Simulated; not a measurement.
Geometry relaxation, with input and output: CH6SSi (part 1 of 2)

- system: CH6SSi
- method: RKS PBE0-D4/def2-TZVP

Figures and captions count atoms from 1; the log counts them from 0 in places.

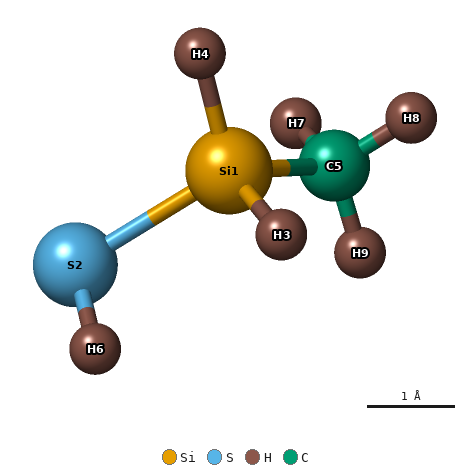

Figure 1. The input geometry (ball-and-stick view, seen at a tilt; atoms are numbered from 1 in the order of the input).

Input
```yaml
crystal:
  periodic: [false, false, false]
  atoms:
    - {symbol: Si, position_ang: [-0.990416, -0.309823, 0.558214]}
    - {symbol: S, position_ang: [0.086936, -2.075377, -0.032356]}
    - {symbol: H, position_ang: [-2.031006, -0.792645, 1.511515]}
    - {symbol: H, position_ang: [-1.697590, 0.283317, -0.603908]}
    - {symbol: C, position_ang: [0.089460, 0.941702, 1.418021]}
    - {symbol: H, position_ang: [-0.586144, -2.887961, 0.798129]}
    - {symbol: H, position_ang: [0.890960, 1.264933, 0.753589]}
    - {symbol: H, position_ang: [-0.501634, 1.814617, 1.709376]}
    - {symbol: H, position_ang: [0.530801, 0.508494, 2.318049]}
basis:
  gaussian: {orbitals: def2-TZVP}
hamiltonian: {xc: pbe0, dispersion: d4}
relax: {f_tol: 0.005, max_steps: 200}
```

Run on 8 threads of AMD EPYC, 31 GiB of memory available, shared host.

Launched with:
```bash
dft run in.yaml --threads 8 --pin off --events-out ev --progress --plain --max-ram 19148MiB
```

Output
```
Functional definition: PBE0
  name "PBE0"
  cite "Adamo & Barone, J. Chem. Phys. 110, 6158 (1999) doi:10.1063/1.478522"
  cite "Perdew, Burke & Ernzerhof, Phys. Rev. Lett. 77, 3865 (1996) doi:10.1103/PhysRevLett.77.3865"
  parent pbe
  parameter a = 0.25
  parameter kappa = 0.804
  parameter beta = 0.06672455060314922
  exchange = (1 - a)*pbe_x(kappa = kappa, mu = beta*pi^2/3) + a*exact_x
  correlation = pbe_c(beta = beta)
983 factors; their error is unknown
mean field evaluation 1: about -19836.1652 eV, gradient 4.8e1 eV
mean field evaluation 2: about -19834.5253 eV, gradient 5.0e1 eV
mean field evaluation 4: about -19841.2789 eV, gradient 1.7e0 eV
mean field evaluation 8: about -19841.2854 eV, gradient 9.9e-2 eV
mean field evaluation 16: about -19841.3376 eV, gradient 7.1e-5 eV
mean field -19841.33758357 eV, -729.1557072545 hartree, gradient 7.1e-5 eV, S^2 0.000000; 0 other end points of the search recorded, 0 dependent functions left out
the calculation of the forces begins
reference -19841.33761277 eV, -729.1557083278 hartree; 21, 21 occupied and 120, 120 virtual orbitals, 983 factors
relax step   1: F+E_penalty+E_count = -19841.48170440 eV  Δ(F+E_penalty+E_count) = +0.000e0 eV  max|allowed force component| = 4.270e-1 eV/Å  Δτ_max = 0.0000 Å  (26 SCF iters, accepted)
these checks for a lower state are left out or cut short: starts, cluster_reference, orbital_swaps, neighbouring_geometries, increment
983 factors; their error is unknown
mean field -19841.34601298 eV, -729.1560170295 hartree, gradient 2.5e-5 eV, S^2 0.000000; 0 other end points of the search recorded, 0 dependent functions left out
[... from here on the field's lines of each further geometry are left out, up to the last ...]
relax step   2: F+E_penalty+E_count = -19841.49077536 eV  Δ(F+E_penalty+E_count) = -9.071e-3 eV  max|allowed force component| = 1.815e-1 eV/Å  Δτ_max = 0.0607 Å  (28 SCF iters, accepted)
relax step   3: F+E_penalty+E_count = -19841.49841515 eV  Δ(F+E_penalty+E_count) = -7.640e-3 eV  max|allowed force component| = 6.897e-2 eV/Å  Δτ_max = 0.0491 Å  (28 SCF iters, accepted)
relax step   4: F+E_penalty+E_count = -19841.49941893 eV  Δ(F+E_penalty+E_count) = -1.004e-3 eV  max|allowed force component| = 5.059e-2 eV/Å  Δτ_max = 0.0289 Å  (29 SCF iters, accepted)
relax step   5: F+E_penalty+E_count = -19841.49714719 eV  Δ(F+E_penalty+E_count) = +2.272e-3 eV  max|allowed force component| = 5.292e-1 eV/Å  Δτ_max = 0.1951 Å  (28 SCF iters, rejected (line search))
relax step   6: F+E_penalty+E_count = -19841.50380162 eV  Δ(F+E_penalty+E_count) = -4.383e-3 eV  max|allowed force component| = 6.249e-2 eV/Å  Δτ_max = 0.0975 Å  (27 SCF iters, accepted)
relax step   7: F+E_penalty+E_count = -19841.50905649 eV  Δ(F+E_penalty+E_count) = -5.255e-3 eV  max|allowed force component| = 6.642e-2 eV/Å  Δτ_max = 0.0995 Å  (27 SCF iters, accepted)
relax step   8: F+E_penalty+E_count = -19841.51001297 eV  Δ(F+E_penalty+E_count) = -9.565e-4 eV  max|allowed force component| = 5.360e-1 eV/Å  Δτ_max = 0.1467 Å  (27 SCF iters, accepted)
relax step   9: F+E_penalty+E_count = -19841.53024034 eV  Δ(F+E_penalty+E_count) = -2.023e-2 eV  max|allowed force component| = 9.294e-2 eV/Å  Δτ_max = 0.1999 Å  (28 SCF iters, accepted)
relax step  10: F+E_penalty+E_count = -19841.49301037 eV  Δ(F+E_penalty+E_count) = +3.723e-2 eV  max|allowed force component| = 3.782e-1 eV/Å  Δτ_max = 0.1692 Å  (28 SCF iters, rejected (line search))
relax step  11: F+E_penalty+E_count = -19841.53306978 eV  Δ(F+E_penalty+E_count) = -2.829e-3 eV  max|allowed force component| = 1.450e-1 eV/Å  Δτ_max = 0.0825 Å  (28 SCF iters, accepted)
relax step  12: F+E_penalty+E_count = -19841.53469794 eV  Δ(F+E_penalty+E_count) = -1.628e-3 eV  max|allowed force component| = 3.433e-2 eV/Å  Δτ_max = 0.0698 Å  (28 SCF iters, accepted)
relax step  13: F+E_penalty+E_count = -19841.52385959 eV  Δ(F+E_penalty+E_count) = +1.084e-2 eV  max|allowed force component| = 3.986e-1 eV/Å  Δτ_max = 0.0287 Å  (28 SCF iters, rejected (line search))
relax step  14: F+E_penalty+E_count = -19841.53494665 eV  Δ(F+E_penalty+E_count) = -2.487e-4 eV  max|allowed force component| = 8.093e-3 eV/Å  Δτ_max = 0.0139 Å  (29 SCF iters, accepted)
relax step  15: F+E_penalty+E_count = -19841.53503538 eV  Δ(F+E_penalty+E_count) = -8.873e-5 eV  max|allowed force component| = 2.283e-3 eV/Å  Δτ_max = 0.0172 Å  (28 SCF iters, accepted)
relax step  16: F+E_penalty+E_count = -19841.53504954 eV  Δ(F+E_penalty+E_count) = -1.416e-5 eV  max|allowed force component| = 6.078e-3 eV/Å  Δτ_max = 0.0142 Å  (27 SCF iters, accepted)
the calculation of the forces begins
reference -19841.38996196 eV, -729.1576321249 hartree; 21, 21 occupied and 120, 120 virtual orbitals, 983 factors
relax step  17: F+E_penalty+E_count = -19841.53505207 eV  Δ(F+E_penalty+E_count) = -2.534e-6 eV  max|allowed force component| = 2.071e-3 eV/Å  Δτ_max = 0.0018 Å  (21 SCF iters, accepted)
```

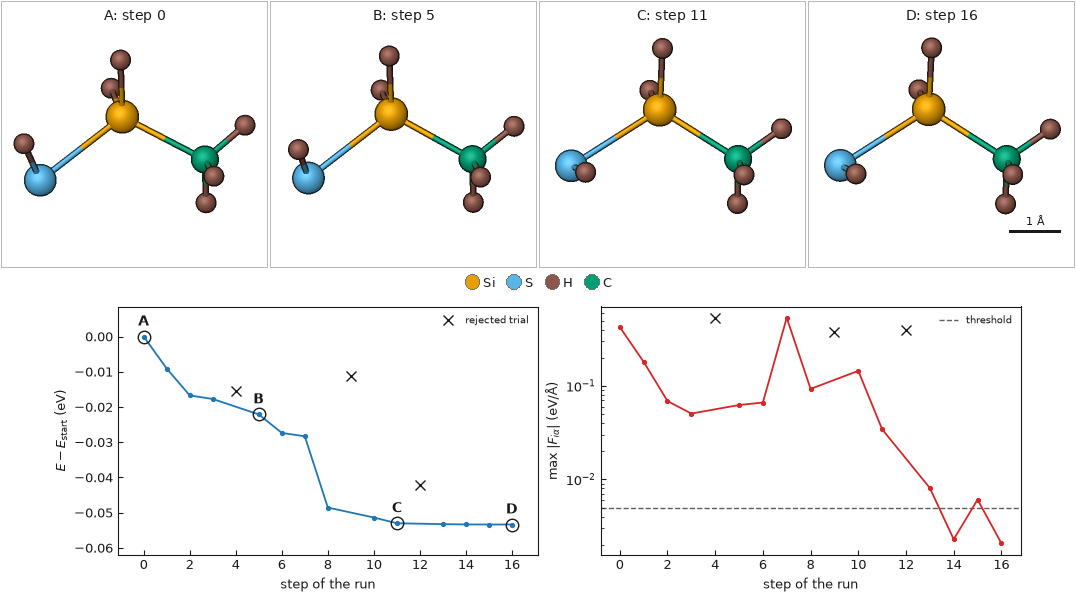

Figure 2. Frames of the relaxation (ball-and-stick view, seen at a tilt) above the curves, on which the letters mark them (the first geometry is step 0 here and step 1 in the log).

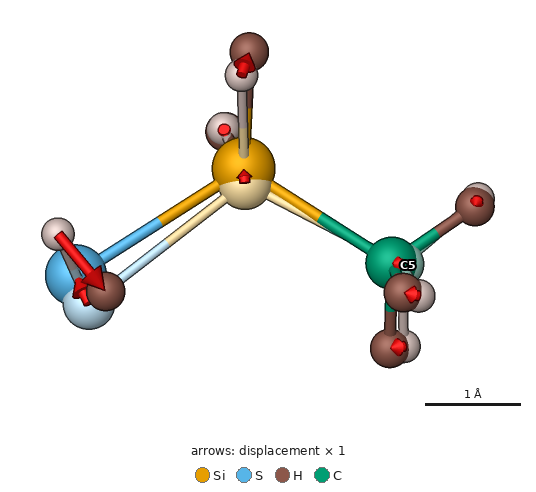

Figure 3. Start (faint) and end (solid) with the displacements as red arrows, at true length (ball-and-stick view, seen at a tilt). The two geometries are laid on each other by the best rigid fit. Over 16 geometry steps the energy falls by 0.053 eV. Largest force component: 0.43 eV/Å at the start, 0.0021 eV/Å at the end. The line search rejected the trial steps at points 4, 9, 12 (counted from 0) and went back. The atom that moves furthest after the best rigid fit is H6 (0.79 Å). Largest moves by element: H 0.79 Å, S 0.35 Å, Si 0.15 Å, C 0.12 Å. Distances before and after: Si1–S2 2.151 → 2.143 Å, Si1–H3 1.492 → 1.487 Å. Among the angles that change: S2–Si1–H4 110.6° → 103.6°, S2–Si1–H3 105.0° → 110.1°. (Atoms are counted from 1 in the order of the input.)

```
983 factors; their error is unknown
mean field -19841.38993272 eV, -729.1576310502 hartree, gradient 1.3e-5 eV, S^2 0.000000; 1 other end points of the search recorded, 0 dependent functions left out
the calculation of the forces begins
reference -19841.38996196 eV, -729.1576321249 hartree; 21, 21 occupied and 120, 120 virtual orbitals, 983 factors
Total energy: -19841.53508132 eV, -729.1629651629 hartree
Atom 0 at    -1.139992    -0.293331     0.543638 Å, force     0.000347    -0.000274     0.002071 eV/Å
Atom 1 at    -0.230272    -2.096851    -0.171308 Å, force     0.000253    -0.001676    -0.001631 eV/Å
Atom 2 at    -2.279020    -0.617051     1.443553 Å, force     0.000463     0.000130    -0.000065 eV/Å
Atom 3 at    -1.661820     0.348508    -0.689776 Å, force     0.000466    -0.001009    -0.000207 eV/Å
Atom 4 at     0.069502     0.818571     1.425499 Å, force     0.000374     0.000028    -0.000197 eV/Å
Atom 5 at     0.081477    -2.558241     1.051792 Å, force    -0.001178     0.002047    -0.000342 eV/Å
Atom 6 at     0.903090     1.077970     0.770002 Å, force    -0.000438     0.000612     0.000048 eV/Å
Atom 7 at    -0.424696     1.740799     1.743537 Å, force     0.000279     0.000531     0.000044 eV/Å
Atom 8 at     0.473097     0.326882     2.313691 Å, force    -0.000568    -0.000387     0.000280 eV/Å
Dipole moment:     0.076324     0.198812     0.290387 e Å
```

Trajectory as extended XYZ (Å, eV, eV/Å), 17 frames, from step=1 to step=17
```
9
Properties=species:S:1:pos:R:3:forces:R:3 step=1 energy=-19841.48170
Si   -0.9904   -0.3098    0.5582   -0.3500  -0.2063   0.4270
S     0.0869   -2.0754   -0.0324    0.0837   0.0210  -0.0957
H    -2.0310   -0.7926    1.5115    0.0121   0.0371  -0.0605
H    -1.6976    0.2833   -0.6039    0.1284   0.0376  -0.0952
C     0.0895    0.9417    1.4180   -0.0159  -0.0503  -0.1004
H    -0.5861   -2.8880    0.7981    0.0058   0.0812  -0.0117
H     0.8910    1.2649    0.7536    0.0960   0.0927   0.0302
H    -0.5016    1.8146    1.7094    0.0153  -0.0006  -0.0501
H     0.5308    0.5085    2.3180    0.0245  -0.0123  -0.0437
9
Properties=species:S:1:pos:R:3:forces:R:3 step=2 energy=-19841.49077
Si   -1.0264   -0.3279    0.5966    0.1087   0.1061  -0.1815
S     0.1001   -2.0433   -0.0553   -0.1493  -0.0027   0.1301
H    -2.0878   -0.7908    1.5328    0.0560  -0.0127  -0.0478
H    -1.6583    0.2714   -0.6098   -0.0352   0.0193   0.0565
C     0.0884    0.9253    1.4112   -0.1130  -0.0200   0.0754
H    -0.5605   -2.8356    0.8027    0.0850  -0.1118  -0.0291
H     0.8918    1.2441    0.7445   -0.0123  -0.0287  -0.0291
H    -0.4921    1.8066    1.6976    0.0262   0.0279   0.0128
H     0.5360    0.4976    2.3104    0.0339   0.0225   0.0127
9
Properties=species:S:1:pos:R:3:forces:R:3 step=3 energy=-19841.49841
Si   -1.0269   -0.3167    0.5869    0.0040  -0.0172   0.0103
S     0.0839   -2.0478   -0.0486   -0.0426  -0.0274   0.0149
H    -2.0852   -0.7849    1.5226    0.0221   0.0090  -0.0321
H    -1.6702    0.2896   -0.6086    0.0117   0.0013   0.0088
C     0.0870    0.9292    1.4130   -0.0690  -0.0213   0.0323
H    -0.5348   -2.8772    0.8074    0.0297   0.0326  -0.0170
H     0.8932    1.2416    0.7465    0.0047  -0.0045  -0.0154
H    -0.4872    1.8148    1.6989    0.0168   0.0154  -0.0014
H     0.5316    0.4987    2.3125    0.0225   0.0121  -0.0004
9
Properties=species:S:1:pos:R:3:forces:R:3 step=4 energy=-19841.49942
Si   -1.0306   -0.3155    0.5826    0.0127  -0.0080   0.0151
S     0.0750   -2.0483   -0.0548   -0.0299  -0.0158  -0.0147
H    -2.0914   -0.7830    1.5139    0.0072   0.0045  -0.0190
H    -1.6690    0.2963   -0.6123    0.0129  -0.0021   0.0002
C     0.0855    0.9248    1.4136   -0.0506  -0.0055   0.0295
H    -0.5172   -2.8672    0.8280    0.0183   0.0135   0.0028
H     0.8888    1.2401    0.7445    0.0007  -0.0066  -0.0105
H    -0.4852    1.8105    1.7069    0.0142   0.0084  -0.0009
H     0.5356    0.4895    2.3082    0.0145   0.0115  -0.0025
```

Run time: the PBE0-D4/def2-TZVP relaxation behind this (9 atoms in its input) took 7 s on 8 threads of AMD EPYC 9R45. The machine was shared, and the program was a development build.
